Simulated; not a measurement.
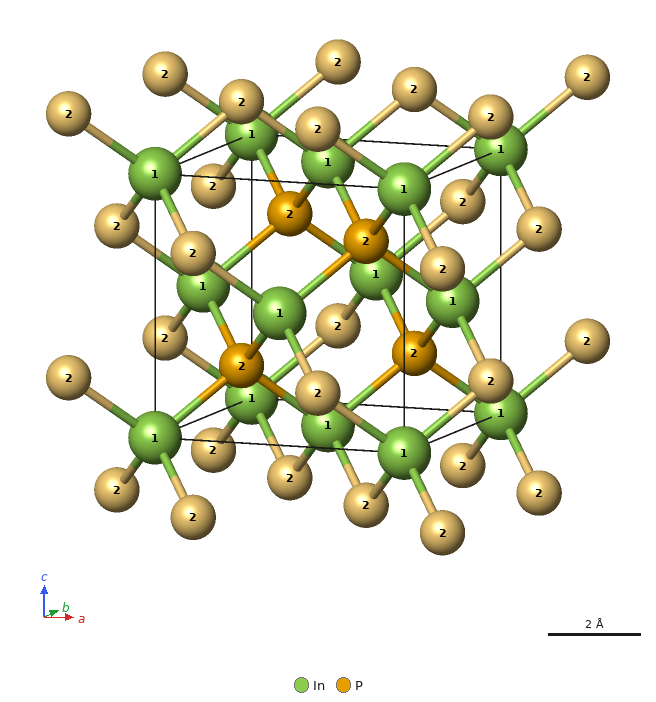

The structure (ball-and-stick view of the cell 4 times as large as that of the calculation, set on its symmetry axes, seen slightly off an axis; neighbours outside the cell are drawn fainter; atoms are numbered from 1 in the order of the input). Near neighbours in the crystal (not all of them lie inside the picture): In has 4 P at 2.54 Å; P has 4 In at 2.54 Å.

Single-point calculation, with input and output: InP

InP (F-43m, 2 atoms in the cell), computed with DFT PBEsol, scalar-relativistic, plane waves, PAW, no spin polarisation.

The structure derives from an entry of the Crystallography Open Database. It belongs to a series of runs on one base structure; here: volume 25.317 Å³/atom. Figures and captions count atoms from 1; the log counts them from 0 in places.

Input file
```yaml
crystal:
  lattice:
    - [0.0, 2.9363103986, 2.9363103986]
    - [2.9363103986, 0.0, 2.9363103986]
    - [2.9363103986, 2.9363103986, 0.0]
  atoms:
    - { symbol: In, position: [0.0, 0.0, 0.0] }
    - { symbol: P, position: [0.75, 0.75, 0.75] }
basis:
  ecutwfc: 420
  ecutrho_ratio: 4
kpoints:
  mp_grid: { grid: [10, 10, 10] }
hamiltonian:
  xc: pbesol
scf:
  occupations: { method: gaussian, width: 0.05 }
output:
  forces: true
  stress: true
  eigenvalues: true
```

Machine: 8 threads of AMD EPYC (Zen 5), 64 GiB of memory available, shared host.

Command:
```bash
dft run input.yaml --threads 8 --pin off --max-ram 15360MiB --backend cpu --events-out ev --progress --plain --runs-dir out
```

Output
```
Engine: dft, x86_64-unknown-linux-gnu
Pseudopotentials: kind: paw
Pseudopotential: In, paw, valence charge 13, recommended cutoff 420 eV (normal), In.paw
Pseudopotential: P, paw, valence charge 5, recommended cutoff 420 eV (normal), P.paw
Functional definition: PBEsol
  exchange = pbesol_x
  correlation = pbesol_c
Crystal: 2 atoms, lattice volume = 50.633 Å³
Basis set: ecut = 420 eV, 965 PW (Γ), exchange–correlation on 60×60×60 points (8 copies of the dense FFT grid, shifted against one another)
Bands: 13, of which v1, the nominal top of the filled ones, is band 9 counted from 1 (8 counted from 0)
Symmetry: 24 space group operations
Space group: F-43m (ITA 216), of the structure as read, at distance tolerance 3.7e-5 Å
k-points: 47 of 1000 (time reversal used)
Non-local potential: In, projectors of the file, l = 0: 2, l = 1: 2, l = 2: 2, l = 3: 2
Non-local potential: P, projectors of the file, l = 0: 2, l = 1: 2, l = 2: 2
PAW form: soft (Blöchl's): semilocal exchange-correlation on the pseudo side does not see the compensation charge
PAW frozen core: In, regenerated for the run's functional, and the local potential with it (the file was generated under x = pbe(κ = 0.804, μ = 0.2195149727645171), c = pbe(β = 0.06672455060314922))
PAW frozen core: P, regenerated for the run's functional, and the local potential with it (the file was generated under x = pbe(κ = 0.804, μ = 0.2195149727645171), c = pbe(β = 0.06672455060314922))
PAW one-centre angular grid: In, 590 points (default); XC on 64 Gauss nodes
PAW one-centre angular grid: P, 110 points (default); XC on 64 Gauss nodes
Initial density: superposition of atomic densities (neutral atoms: chi_scale 0, normalization atom), corrected by the library's trained network
Initial wavefunctions: pseudopotential atomic-orbital guess
Functional: x = pbesol(κ = 0.804, μ = 0.12345679012345678), c = pbesol(β = 0.046)
SCF iter   1: F=—  HF=-6265.876798 eV  |F-HF|=—  |Δ(HF+E_count)|=         —  Δρ=5.43e-3  dr2=2.68e-2  ethr=1.77e-3  ⟨swp⟩=6.4  Hψ=4098  notcnv=0
preconditioner: auto → none  [insulator: Δε(μ)=0.541 eV  Ē_g=14.605 eV  σ=0.050 eV  W_gap=1.00  n_scr=14 (ndim 8)  ℏωp=22.1 eV  f_vac=0.021  D(μ)=0.00/eV (n_scr^D=0)  ε∞_Penn≈3.3]
SCF iter   2: F=—  HF=-6265.867260 eV  |F-HF|=—  |Δ(HF+E_count)|=   9.54e-3  Δρ=1.84e-3  dr2=1.58e-3  ethr=1.49e-4  ⟨swp⟩=2.6  Hψ=1340  notcnv=0
SCF iter   3: F=—  HF=-6265.866867 eV  |F-HF|=—  |Δ(HF+E_count)|=   3.93e-4  Δρ=5.16e-4  dr2=1.60e-4  ethr=8.76e-6  ⟨swp⟩=2.0  Hψ=1099  notcnv=0
SCF iter   4: F=—  HF=-6265.866884 eV  |F-HF|=—  |Δ(HF+E_count)|=   1.69e-5  Δρ=2.48e-4  dr2=3.21e-5  ethr=8.90e-7  ⟨swp⟩=2.0  Hψ=725  notcnv=0
SCF iter   5: F=—  HF=-6265.866896 eV  |F-HF|=—  |Δ(HF+E_count)|=   1.15e-5  Δρ=4.82e-5  dr2=1.70e-6  ethr=1.78e-7  ⟨swp⟩=2.2  Hψ=772  notcnv=0
SCF iter   6: F=-6265.866896 eV  HF=-6265.866896 eV  |F-HF|=4.82e-9  |Δ(HF+E_count)|=   2.77e-7  Δρ=4.49e-6  dr2=8.95e-9  ethr=5.56e-10  ⟨swp⟩=5.3  Hψ=3380  notcnv=0
SCF 1 converged in 6 iterations: F = -6265.866896 eV  dr2 = 8.95e-9
  greatest PAW one-centre occupation: 0.981 electrons in one spin orbital (limit 2), on the In atom at site 0 (counted from 0), in its partial waves of l = 2
SCF converged after 6 iterations
Free energy (F): -6265.866896 eV
Harris-Foulkes:  -6265.866896 eV  (|F-HF|=4.82e-9)
Internal energy: -6265.866896 eV  (E = F + TS)
E sigma→0 (E₀):  -6265.866896 eV
Fermi energy:    7.112167 eV
--- Per-component energies (eV) ---
  E_band       = -55.005655
  E_kinetic    = 313.447724
  E_local      = -1402.608182  (includes V_loc(G=0)·N_el)
  E_nonlocal   = 402.775974
  E_hartree    = 551.641616
  E_xc         = -274.082179
  E_vxc        = -160.127391  (∫ρ·V_xc dr)
  E_paw        = -4639.031139  (= ΣΔE_a)
  E_vpaw       = -311.777509  (= ΣTr[D̂ρ^β])
  E_aug_tail   = 0.000029  (compensation charges beyond the density's cutoff)
  E_ewald      = -1218.292737
  E_core_change = 0.281999  (= ΣΔE_core)
  E_smearing   = -0.000000  (= −TS)
  E_closure    = -0.000000  (closes the sum)
  Σ components = -6265.866896   (vs F -6265.866896, Δ=0.00e0)
--- Forces (eV/Å), atoms counted from 1 ---
  atom   1  In    -0.00000000     0.00000000    -0.00000000
  atom   2  P      0.00000000    -0.00000000     0.00000000
  max |Σ_I F_I| component: 7.40e-17 eV/Å
--- Stress (GPa, compression-positive) ---
        0.197726      -0.000000      -0.000000
       -0.000000       0.197726       0.000000
       -0.000000       0.000000       0.197726
  P = ⅓ Tr σ = 0.1977 GPa (1.977 kbar)
--- Band table (eV; the first three rows and the last of 47) ---
  k-point 0: bands = ["-7.3289", "-7.3289", "-7.3289", "-7.1764", "-7.1764", "-4.6871", "6.8174", "6.8174", "6.8174", "7.4023", "10.8298", "10.8298", "10.8298"]
  k-point 1: bands = ["-7.3413", "-7.3240", "-7.3240", "-7.1764", "-7.1764", "-4.5723", "5.6237", "6.6921", "6.6921", "8.2213", "10.8863", "11.0176", "11.0176"]
  k-point 2: bands = ["-7.3725", "-7.3122", "-7.3122", "-7.1754", "-7.1754", "-4.2422", "4.0901", "6.4087", "6.4087", "8.5486", "11.3924", "11.3924", "11.4975"]
  k-point 46: bands = ["-7.4834", "-7.2647", "-7.2330", "-7.2007", "-7.1587", "-2.2297", "1.1670", "3.8985", "3.9296", "10.5055", "10.7794", "12.8575", "13.2836"]
```

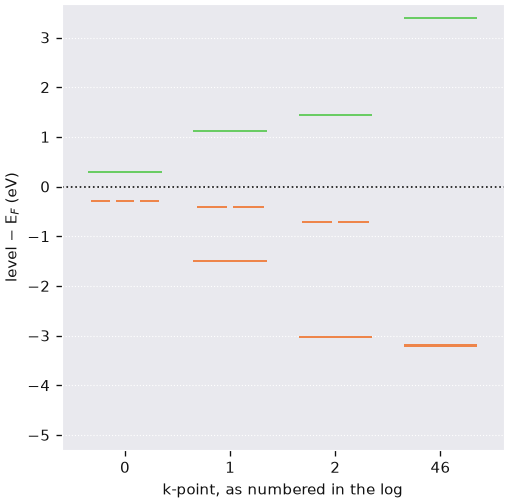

Kohn–Sham levels near the Fermi level (dotted) at the few k-points that the log prints; levels within 0.02 eV of each other stand side by side. Among these points the highest filled and lowest empty levels are 0.58 eV apart, which is the gap on the mesh.

Results in brief

- outcome: converged
- space group (tolerance 0.01 Å): F-43m (216)
- electrons treated: 18
- free energy: −6265.8669 eV
- Fermi energy: 7.112 eV
- gap on the k-point mesh: 0.58 eV
- pressure: 0.20 GPa
- largest force (length of the vector): under 0.001 eV/Å
- peak memory: 0.45 GiB

Time and hardware: the PBEsol single point behind this (2 atoms in its input) took 0.28 s of wall time on 8 threads of AMD EPYC 9R45 (Zen 5). The machine was shared with other jobs. The program was a development build.
